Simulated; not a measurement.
# MgF2 (P4_2/mnm): P_Mg, q = +1

Aim: the structure, spin and electronic states of P_Mg in MgF2 (P4_2/mnm) with charge +1. The model is a cell of 72 host atoms with 1 Mg taken out and 1 P put in.

Program: an electronic-structure code. Level of theory: plane-wave PAW DFT, PBEsol; relaxation and single points of a defect supercell at fixed charge in a uniform background. Results are calculated unless marked as measured.

## (1) The starting structure

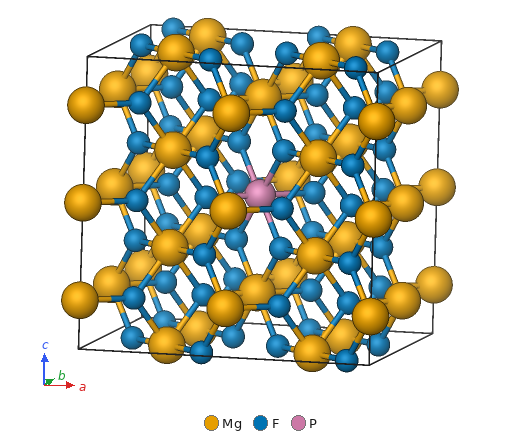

The starting structure, seen slightly off an axis (magnesium orange, fluorine blue, phosphorus pink). Some periodic images of atoms are drawn too.

The cell holds 72 atoms: 23 Mg, 48 F and 1 P. Its edges and angles: a = 9.279 Å, b = 9.279 Å, c = 9.191 Å, α = 90.0°, β = 90.0°, γ = 90.0°. It derives from MgF2 (space group P4_2/mnm). Nearest the centre at fractional (0.500, 0.500, 0.667): P68 at 0.00 Å, F15 at 1.99 Å, F71 at 1.99 Å, F28 at 2.00 Å, F54 at 2.00 Å, F34 at 2.00 Å, F48 at 2.00 Å, Mg62 at 3.06 Å. The cell carries charge +1.

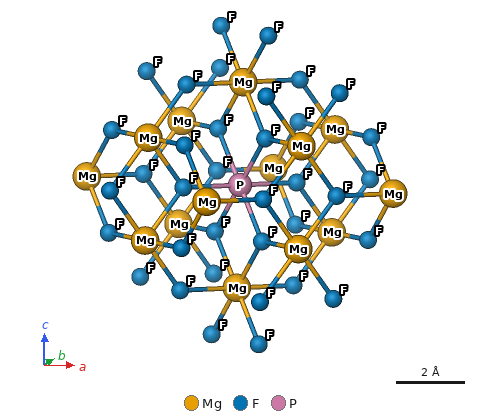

The atoms within 5 Å of the centre.

Known beforehand: the electronic dielectric constant, (2.03, 2.03, 2.06), and the static one, (5.73, 5.73, 4.84), from a response run on this crystal (DFPT, PBEsol) at that run's own cell.

The cell's shortest repeat is 9.2 Å.

## (2) Relaxing the atoms, PBEsol

Random displacements of about 0.05 Å break the site symmetry at the start, so that the relaxation can reach a distorted minimum if there is one. Forces are taken at one point at (¼, ¼, ¼). The cell holds 1 electron fewer than the neutral one, with a uniform background that keeps it neutral on the whole.

File qp1.relax/input.yaml:

```yaml
crystal:
  lattice:
    - [9.27873723, 0.0, 0.0]
    - [0.0, 9.27873723, 0.0]
    - [0.0, 0.0, 9.19092355]
  atoms:
    - { symbol: Mg, position: [0.25, 0.25, 0.16666667] }
    - { symbol: Mg, position: [0.0, 0.0, 0.0] }
    - { symbol: F, position: [0.34826869, 0.34826869, 0.0] }
    - { symbol: F, position: [0.40173131, 0.09826869, 0.16666667] }
    - { symbol: F, position: [0.15173131, 0.15173131, 0.0] }
    - { symbol: F, position: [0.09826869, 0.40173131, 0.16666667] }
    - { symbol: Mg, position: [0.25, 0.25, 0.5] }
    - { symbol: Mg, position: [0.0, 0.0, 0.33333333] }
    - { symbol: F, position: [0.34826869, 0.34826869, 0.33333333] }
    - { symbol: F, position: [0.40173131, 0.09826869, 0.5] }
    - { symbol: F, position: [0.15173131, 0.15173131, 0.33333333] }
    - { symbol: F, position: [0.09826869, 0.40173131, 0.5] }
    - { symbol: Mg, position: [0.25, 0.25, 0.83333333] }
    - { symbol: Mg, position: [0.0, 0.0, 0.66666667] }
    - { symbol: F, position: [0.34826869, 0.34826869, 0.66666667] }
    - { symbol: F, position: [0.40173131, 0.09826869, 0.83333333] }
    - { symbol: F, position: [0.15173131, 0.15173131, 0.66666667] }
    - { symbol: F, position: [0.09826869, 0.40173131, 0.83333333] }
    - { symbol: Mg, position: [0.25, 0.75, 0.16666667] }
    - { symbol: Mg, position: [0.0, 0.5, 0.0] }
    - { symbol: F, position: [0.34826869, 0.84826869, 0.0] }
    - { symbol: F, position: [0.40173131, 0.59826869, 0.16666667] }
    - { symbol: F, position: [0.15173131, 0.65173131, 0.0] }
    - { symbol: F, position: [0.09826869, 0.90173131, 0.16666667] }
    - { symbol: Mg, position: [0.25, 0.75, 0.5] }
    - { symbol: Mg, position: [0.0, 0.5, 0.33333333] }
    - { symbol: F, position: [0.34826869, 0.84826869, 0.33333333] }
    - { symbol: F, position: [0.40173131, 0.59826869, 0.5] }
    - { symbol: F, position: [0.15173131, 0.65173131, 0.33333333] }
    - { symbol: F, position: [0.09826869, 0.90173131, 0.5] }
    - { symbol: Mg, position: [0.25, 0.75, 0.83333333] }
    - { symbol: Mg, position: [0.0, 0.5, 0.66666667] }
    - { symbol: F, position: [0.34826869, 0.84826869, 0.66666667] }
    - { symbol: F, position: [0.40173131, 0.59826869, 0.83333333] }
    - { symbol: F, position: [0.15173131, 0.65173131, 0.66666667] }
    - { symbol: F, position: [0.09826869, 0.90173131, 0.83333333] }
    - { symbol: Mg, position: [0.75, 0.25, 0.16666667] }
    - { symbol: Mg, position: [0.5, 0.0, 0.0] }
    - { symbol: F, position: [0.84826869, 0.34826869, 0.0] }
    - { symbol: F, position: [0.90173131, 0.09826869, 0.16666667] }
    - { symbol: F, position: [0.65173131, 0.15173131, 0.0] }
    - { symbol: F, position: [0.59826869, 0.40173131, 0.16666667] }
    - { symbol: Mg, position: [0.75, 0.25, 0.5] }
    - { symbol: Mg, position: [0.5, 0.0, 0.33333333] }
    - { symbol: F, position: [0.84826869, 0.34826869, 0.33333333] }
    - { symbol: F, position: [0.90173131, 0.09826869, 0.5] }
    - { symbol: F, position: [0.65173131, 0.15173131, 0.33333333] }
    - { symbol: F, position: [0.59826869, 0.40173131, 0.5] }
    - { symbol: Mg, position: [0.75, 0.25, 0.83333333] }
    - { symbol: Mg, position: [0.5, 0.0, 0.66666667] }
    - { symbol: F, position: [0.84826869, 0.34826869, 0.66666667] }
    - { symbol: F, position: [0.90173131, 0.09826869, 0.83333333] }
    - { symbol: F, position: [0.65173131, 0.15173131, 0.66666667] }
    - { symbol: F, position: [0.59826869, 0.40173131, 0.83333333] }
    - { symbol: Mg, position: [0.75, 0.75, 0.16666667] }
    - { symbol: Mg, position: [0.5, 0.5, 0.0] }
    - { symbol: F, position: [0.84826869, 0.84826869, 0.0] }
    - { symbol: F, position: [0.90173131, 0.59826869, 0.16666667] }
    - { symbol: F, position: [0.65173131, 0.65173131, 0.0] }
    - { symbol: F, position: [0.59826869, 0.90173131, 0.16666667] }
    - { symbol: Mg, position: [0.75, 0.75, 0.5] }
    - { symbol: Mg, position: [0.5, 0.5, 0.33333333] }
    - { symbol: F, position: [0.84826869, 0.84826869, 0.33333333] }
    - { symbol: F, position: [0.90173131, 0.59826869, 0.5] }
    - { symbol: F, position: [0.65173131, 0.65173131, 0.33333333] }
    - { symbol: F, position: [0.59826869, 0.90173131, 0.5] }
    - { symbol: Mg, position: [0.75, 0.75, 0.83333333] }
    - { symbol: P, position: [0.5, 0.5, 0.66666667] }
    - { symbol: F, position: [0.84826869, 0.84826869, 0.66666667] }
    - { symbol: F, position: [0.90173131, 0.59826869, 0.83333333] }
    - { symbol: F, position: [0.65173131, 0.65173131, 0.66666667] }
    - { symbol: F, position: [0.59826869, 0.90173131, 0.83333333] }
  host:
    repeats: [2, 2, 3]
    atoms:
      - { symbol: Mg, position: [0.5, 0.5, 0.5] }
      - { symbol: Mg, position: [0.0, 0.0, 0.0] }
      - { symbol: F, position: [0.69653738, 0.69653738, 0.0] }
      - { symbol: F, position: [0.80346262, 0.19653738, 0.5] }
      - { symbol: F, position: [0.30346262, 0.30346262, 0.0] }
      - { symbol: F, position: [0.19653738, 0.80346262, 0.5] }
total_charge: 1
basis:
  ecutwfc: 420
  xc_grid: 2
hamiltonian:
  xc: pbesol
  pseudopotentials: { kind: paw, paw: { folder: soft_1 }, xc_functional: pbe }
kpoints:
  mp_grid: { grid: [1, 1, 1], shift: [0.25, 0.25, 0.25] }
scf:
  occupations: { method: fixed }
  max_iter: 60
output:
  forces: true
  charged_corrections:
    epsilon: [2.03, 2.03, 2.06]
    static_epsilon: [5.73, 5.73, 4.84]
    defect_position: [0.5, 0.5, 0.666667]
relax:
  f_tol: 0.02
  max_steps: 80
  random_displacement: { amplitude: 0.05, seed: 5017 }
checkpoint:
  write: "../qp1.relax.run"
  compress: false
  write_wavefunctions: true
  write_every: 100000
```

Run with:

```console
dft run input.yaml --threads 4 --pin off --max-ram 15073MiB --backend cpu --events-out ev --progress --plain --runs-dir out
```

Numbers of over 12 decimals in the logs are rounded to 6 here.

Log:

```text
[... repeated set-up lines and file paths are left out, and long positions are rounded to six places ...]
Engine: dft, aarch64-unknown-linux-gnu
Pseudopotentials: kind: paw
Pseudopotential: Mg, paw, valence charge 10, recommended cutoff 420 eV (normal), soft_1/Mg.paw
Pseudopotential: F, paw, valence charge 7, recommended cutoff 420 eV (normal), soft_1/F.paw
Pseudopotential: P, paw, valence charge 5, recommended cutoff 420 eV (normal), soft_1/P.paw
Functional definition: PBEsol
  exchange = pbesol_x
  correlation = pbesol_c
Crystal: 72 atoms, lattice volume = 791.292 Å³
Basis set: ecut = 420 eV, 15483 PW (Γ), exchange–correlation on 128×128×128 points (8 copies of the dense FFT grid, shifted against one another)
Bands: 357, of which v1, the nominal top of the filled ones, is band 285 counted from 1 (284 counted from 0)
Symmetry: 1 space group operations
k-points: 1
Non-local potential: Mg, projectors of the file, l = 0: 3, l = 1: 2, l = 2: 1
Non-local potential: F, projectors of the file, l = 0: 2, l = 1: 2, l = 2: 1
Non-local potential: P, projectors of the file, l = 0: 2, l = 1: 2, l = 2: 1
PAW form: soft (Blöchl's): semilocal exchange-correlation on the pseudo side does not see the compensation charge
PAW frozen core: Mg, regenerated for the run's functional, and the local potential with it (the file was generated under x = pbe(κ = 0.804, μ = 0.219515), c = pbe(β = 0.066725))
PAW frozen core: F, regenerated for the run's functional, and the local potential with it (the file was generated under x = pbe(κ = 0.804, μ = 0.219515), c = pbe(β = 0.066725))
PAW frozen core: P, regenerated for the run's functional, and the local potential with it (the file was generated under x = pbe(κ = 0.804, μ = 0.219515), c = pbe(β = 0.066725))
PAW one-centre angular grid: Mg, 110 points (default); XC on 64 Gauss nodes
PAW one-centre angular grid: F, 110 points (default); XC on 64 Gauss nodes
PAW one-centre angular grid: P, 110 points (default); XC on 64 Gauss nodes
Initial density: superposition of atomic densities (chi_scale 0.1, normalization cell, long waves kept (reshape's long-wave potential 0.37 eV rms))
Initial wavefunctions: pseudopotential atomic-orbital guess
Functional: x = pbesol(κ = 0.804, μ = 0.123457), c = pbesol(β = 0.046)
SCF iter   1: F=—  HF=-83285.879526 eV  |F-HF|=—  |Δ(HF+E_count)|=         —  Δρ=1.15e-1  dr2=8.00e1  ethr=3.10e-3  ⟨swp⟩=4.0  Hψ=1200  notcnv=0  defer=69
preconditioner: auto → Resta (q_TF=auto, 2.583 Å⁻¹)  ε∞=3.0  [insulator: Δε(μ)=2.012 eV  Ē_g=18.278 eV  n_scr=250 (ndim 8)  ℏωp=25.9 eV  f_vac=0.004  ε∞_Penn≈3.0]
SCF iter   2: F=—  HF=-83261.817990 eV  |F-HF|=—  |Δ(HF+E_count)|=    2.41e1  Δρ=4.91e-2  dr2=1.89e1  ethr=3.10e-3  ⟨swp⟩=3.0  Hψ=651  notcnv=0  defer=70
SCF iter   3: F=—  HF=-83257.529034 eV  |F-HF|=—  |Δ(HF+E_count)|=    4.29e0  Δρ=2.07e-2  dr2=3.43e0  ethr=3.10e-3  ⟨swp⟩=3.0  Hψ=646  notcnv=0  defer=70
SCF iter   4: F=—  HF=-83256.576809 eV  |F-HF|=—  |Δ(HF+E_count)|=   9.52e-1  Δρ=5.95e-3  dr2=2.87e-1  ethr=6.01e-4  ⟨swp⟩=3.0  Hψ=576  notcnv=0  defer=70
SCF iter   5: F=—  HF=-83256.549891 eV  |F-HF|=—  |Δ(HF+E_count)|=   2.69e-2  Δρ=2.66e-3  dr2=4.26e-2  ethr=5.03e-5  ⟨swp⟩=3.0  Hψ=577  notcnv=0  defer=70
SCF iter   6: F=—  HF=-83256.553075 eV  |F-HF|=—  |Δ(HF+E_count)|=   3.18e-3  Δρ=1.17e-3  dr2=6.87e-3  ethr=7.48e-6  ⟨swp⟩=3.0  Hψ=487  notcnv=0  defer=70
SCF iter   7: F=—  HF=-83256.557524 eV  |F-HF|=—  |Δ(HF+E_count)|=   4.45e-3  Δρ=3.69e-4  dr2=7.77e-4  ethr=1.21e-6  ⟨swp⟩=2.0  Hψ=484  notcnv=0  defer=70
SCF iter   8: F=—  HF=-83256.557646 eV  |F-HF|=—  |Δ(HF+E_count)|=   1.22e-4  Δρ=1.27e-4  dr2=8.14e-5  ethr=1.36e-7  ⟨swp⟩=2.0  Hψ=484  notcnv=0  defer=70
SCF iter   9: F=-83256.557738 eV  HF=-83256.557734 eV  |F-HF|=3.88e-6  |Δ(HF+E_count)|=   8.83e-5  Δρ=2.82e-5  dr2=5.05e-6  ethr=1.75e-9  ⟨swp⟩=3.0  Hψ=1326  notcnv=0
SCF 1 converged in 9 iterations: F = -83256.557738 eV  dr2 = 5.05e-6
  greatest PAW one-centre occupation: 1.000 electrons in one spin orbital (limit 2), on the Mg atom at site 25 (counted from 0), in its partial waves of l = 0
relax step   1: F+E_penalty+E_count = -83256.55773806 eV  Δ(F+E_penalty+E_count) = +0.000e0 eV  max|allowed force component| = 1.081e0 eV/Å  Δτ_max = 0.0000 Å  (9 SCF iters, dr2 threshold 1.00e-5 eV, accepted)
[... the SCF cycles and remarks between the steps are left out from here to the last step ...]
relax step   2: F+E_penalty+E_count = -83257.16578104 eV  Δ(F+E_penalty+E_count) = -6.080e-1 eV  max|allowed force component| = 6.432e-1 eV/Å  Δτ_max = 0.0510 Å  (5 SCF iters, dr2 threshold 7.31e-5 eV, accepted)
relax step   3: F+E_penalty+E_count = -83257.56766562 eV  Δ(F+E_penalty+E_count) = -4.019e-1 eV  max|allowed force component| = 1.953e-1 eV/Å  Δτ_max = 0.0570 Å  (6 SCF iters, dr2 threshold 2.59e-5 eV, accepted)
relax step   4: F+E_penalty+E_count = -83257.59112001 eV  Δ(F+E_penalty+E_count) = -2.345e-2 eV  max|allowed force component| = 9.671e-2 eV/Å  Δτ_max = 0.0146 Å  (5 SCF iters, dr2 threshold 3.52e-6 eV, accepted)
relax step   5: F+E_penalty+E_count = -83257.59878476 eV  Δ(F+E_penalty+E_count) = -7.665e-3 eV  max|allowed force component| = 3.780e-2 eV/Å  Δτ_max = 0.0183 Å  (6 SCF iters, dr2 threshold 8.62e-7 eV, accepted)
relax step   6: F+E_penalty+E_count = -83257.60072686 eV  Δ(F+E_penalty+E_count) = -1.942e-3 eV  max|allowed force component| = 3.613e-2 eV/Å  Δτ_max = 0.0159 Å  (7 SCF iters, accepted)
relax step   7: F+E_penalty+E_count = -83257.61575951 eV  Δ(F+E_penalty+E_count) = -1.503e-2 eV  max|allowed force component| = 2.641e-1 eV/Å  Δτ_max = 0.1983 Å  (9 SCF iters, accepted)
relax step   8: F+E_penalty+E_count = -83257.62873499 eV  Δ(F+E_penalty+E_count) = -1.298e-2 eV  max|allowed force component| = 1.641e-1 eV/Å  Δτ_max = 0.0483 Å  (5 SCF iters, dr2 threshold 6.37e-5 eV, accepted)
relax step   9: F+E_penalty+E_count = -83257.65629979 eV  Δ(F+E_penalty+E_count) = -2.756e-2 eV  max|allowed force component| = 1.491e-1 eV/Å  Δτ_max = 0.0686 Å  (6 SCF iters, dr2 threshold 1.04e-5 eV, accepted)
relax step  10: F+E_penalty+E_count = -83257.64450489 eV  Δ(F+E_penalty+E_count) = +1.179e-2 eV  max|allowed force component| = 3.390e-1 eV/Å  Δτ_max = 0.1558 Å  (7 SCF iters, dr2 threshold 8.59e-6 eV, rejected (line search))
relax step  11: F+E_penalty+E_count = -83257.68962386 eV  Δ(F+E_penalty+E_count) = -3.332e-2 eV  max|allowed force component| = 9.945e-2 eV/Å  Δτ_max = 0.0779 Å  (9 SCF iters, accepted)
relax step  12: F+E_penalty+E_count = -83257.70542943 eV  Δ(F+E_penalty+E_count) = -1.581e-2 eV  max|allowed force component| = 2.377e-2 eV/Å  Δτ_max = 0.0822 Å  (7 SCF iters, dr2 threshold 4.40e-6 eV, accepted)
SCF iter   1: F=—  HF=-83257.705128 eV  |F-HF|=—  |Δ(HF+E_count)|=         —  Δρ=9.54e-4  dr2=4.13e-3  ethr=2.11e-5  ⟨swp⟩=6.0  Hψ=710  notcnv=0  defer=70
SCF iter   2: F=—  HF=-83257.704344 eV  |F-HF|=—  |Δ(HF+E_count)|=   7.84e-4  Δρ=4.74e-4  dr2=7.03e-4  ethr=7.25e-7  ⟨swp⟩=3.0  Hψ=574  notcnv=0  defer=70
SCF iter   3: F=—  HF=-83257.704260 eV  |F-HF|=—  |Δ(HF+E_count)|=   8.37e-5  Δρ=1.82e-4  dr2=1.69e-4  ethr=1.23e-7  ⟨swp⟩=2.0  Hψ=552  notcnv=0  defer=69
SCF iter   4: F=—  HF=-83257.704236 eV  |F-HF|=—  |Δ(HF+E_count)|=   2.43e-5  Δρ=4.18e-5  dr2=9.11e-6  ethr=2.96e-8  ⟨swp⟩=3.0  Hψ=552  notcnv=0  defer=68
SCF iter   5: F=—  HF=-83257.706065 eV  |F-HF|=—  |Δ(HF+E_count)|=   1.83e-3  Δρ=1.20e-5  dr2=7.18e-7  ethr=1.60e-9  ⟨swp⟩=3.0  Hψ=552  notcnv=0  defer=68
SCF iter   6: F=—  HF=-83257.706065 eV  |F-HF|=—  |Δ(HF+E_count)|=   4.13e-8  Δρ=5.95e-6  dr2=1.72e-7  ethr=1.75e-11  ⟨swp⟩=5.0  Hψ=1267  notcnv=0
SCF iter   7: F=-83257.706065 eV  HF=-83257.706065 eV  |F-HF|=6.69e-10  |Δ(HF+E_count)|=   1.00e-8  Δρ=1.32e-6  dr2=1.01e-8  ethr=1.75e-11  ⟨swp⟩=4.0  Hψ=1124  notcnv=0
SCF 13 converged in 7 iterations: F = -83257.706065 eV  dr2 = 1.01e-8
relax step  13: F+E_penalty+E_count = -83257.70606508 eV  Δ(F+E_penalty+E_count) = -6.356e-4 eV  max|allowed force component| = 1.789e-2 eV/Å  Δτ_max = 0.0162 Å  (7 SCF iters, accepted)
NSCF: frozen V_eff on 1 k-points
the band table was solved once a step of the walk had ended and its energy, with any forces and stress, was formed, with the checks that follow a solve (1495 applications of the Hamiltonian). They found nothing against the state; [...]
SCF converged after 7 iterations
Free energy (F): -83257.706065 eV
Harris-Foulkes:  -83257.706065 eV  (|F-HF|=6.69e-10)
Internal energy: -83257.706065 eV  (E = F + TS)
E sigma→0 (E₀):  -83257.706065 eV
Fermi energy:    4.055192 eV
--- Per-component energies (eV) ---
  E_band       = -9541.868781
  E_kinetic    = 11230.279512
  E_local      = -65076.716292  (includes V_loc(G=0)·N_el)
  E_nonlocal   = 8723.425173
  E_hartree    = 22816.302765
  E_xc         = -4342.914130
  E_vxc        = -5577.175340  (∫ρ·V_xc dr)
  E_paw        = -16725.227470  (= ΣΔE_a)
  E_vpaw       = -4474.318940  (= ΣTr[D̂ρ^β])
  E_aug_tail   = 0.029682  (compensation charges beyond the density's cutoff)
  E_ewald      = -39886.322483
  E_core_change = 3.437177  (= ΣΔE_core)
  E_smearing   = -0.000000  (= −TS)
  E_closure    = -0.000000  (closes the sum)
  E_deformation_potential = 12.832888  (in the stress; not in F)
  Σ components = -83257.706065   (vs F -83257.706065, Δ=0.00e0)
--- Forces (eV/Å), atoms counted from 1 ---
  atom   1  Mg    -0.00116367    -0.00135076     0.00146466
  atom   2  Mg     0.00255913    -0.00044179    -0.00015653
  [... 12 atoms left out ...]
  atom  15  F      0.00522941    -0.00481774     0.00164322
  [... 12 atoms left out ...]
  atom  28  F      0.00295799    -0.00131380    -0.00011770
  [... 5 atoms left out ...]
  atom  34  F      0.00273294    -0.00161603     0.00346734
  atom  35  F     -0.00301539    -0.00080373    -0.00069582
  [... 12 atoms left out ...]
  atom  48  F      0.00164752    -0.00282858    -0.00319765
  [... 5 atoms left out ...]
  atom  54  F      0.00096627    -0.00336861     0.00537279
  [... 1 atom left out ...]
  atom  56  Mg    -0.00387201     0.00014734    -0.00329236
  [... 5 atoms left out ...]
  atom  62  Mg    -0.00399891     0.00028508     0.00437694
  [... 5 atoms left out ...]
  atom  68  P     -0.01789201     0.00251302    -0.00439771
  [... 2 atoms left out ...]
  atom  71  F      0.00608170     0.00118116    -0.00103838
  [... 1 atom left out ...]
  max |Σ_I F_I| component: 1.24e-4 eV/Å
--- Charged-cell corrections in eV (Makov–Payne, q = +1.000 e, ε = [5.730, 5.730, 4.840]) ---
  F (periodic)     = -83257.706065  (uncorrected; the corrections below are reported, never added to it)
  E_corr1          = +0.406973  (monopole, q²α_M/2ε̄L, of the cell on which ε is isotropic)
  F Makov-Payne    = -83257.299092  (F + E_corr1; no measured alignment; for a localised charge, not one spread in a band: unchecked)
  no potential alignment in this run, which stands beside a crystal: run the host's input off dft write-host-input, and read the two finished runs by dft place-levels (neither reads a slab, a wire or a sheet, whose cell leaves a vacuum)
--- Band table (eV) ---
  k-point 0: bands = ["-68.4739", "-68.4724", "-68.3644", "-68.3610", [... 349 left out ...] "17.7671", "17.8041", "17.8301", "17.8923"]
--- Relaxed structure (13 steps of the walk, 12 accepted, 0 SCFs on fresh bases) ---
  F+E_penalty+E_count = -83257.70606508 eV   max|allowed force component| = 1.789e-2 eV/Å
  atoms:
    - { symbol: Mg, position: [0.252121, 0.249481, 0.166805] }
    - { symbol: Mg, position: [0.001022, -0.000463, 0.001819] }
    [... 12 atoms left out ...]
    - { symbol: F, position: [0.357184, 0.339943, 0.666807] }
    [... 12 atoms left out ...]
    - { symbol: F, position: [0.399276, 0.607795, 0.475667] }
    [... 5 atoms left out ...]
    - { symbol: F, position: [0.399261, 0.607657, 0.857782] }
    - { symbol: F, position: [0.156041, 0.649616, 0.666799] }
    [... 12 atoms left out ...]
    - { symbol: F, position: [0.590099, 0.412128, 0.528723] }
    [... 5 atoms left out ...]
    - { symbol: F, position: [0.590075, 0.412128, 0.804802] }
    [... 1 atom left out ...]
    - { symbol: Mg, position: [0.496337, 0.503859, 0.008116] }
    [... 5 atoms left out ...]
    - { symbol: Mg, position: [0.496369, 0.503848, 0.325494] }
    [... 5 atoms left out ...]
    - { symbol: P, position: [0.497342, 0.505376, 0.666812] }
    [... 2 atoms left out ...]
    - { symbol: F, position: [0.652654, 0.638238, 0.666846] }
    [... 1 atom left out ...]
```

It took 2.7 min on 4 threads of Arm Neoverse V1, shared host; peak memory 1.8 GiB.

[end of part 1 of 2]

[Logs are printed without paths, hosts, clocks, repeated set-up lines and the standing remarks that a program may print on its own settings, such as how far it seeks lower states.]

[Hosts, paths, dates, database ids (printed as entryN), source tags and the programs' standing remarks are cut or masked in the printed files.]

[A defect's name tells the site on which it was built; relaxed atoms can leave that site.]

[For some hosts the program warned that the k-mesh of the response run may be too coarse for force constants and the static dielectric constant; such warnings are not shown here.]
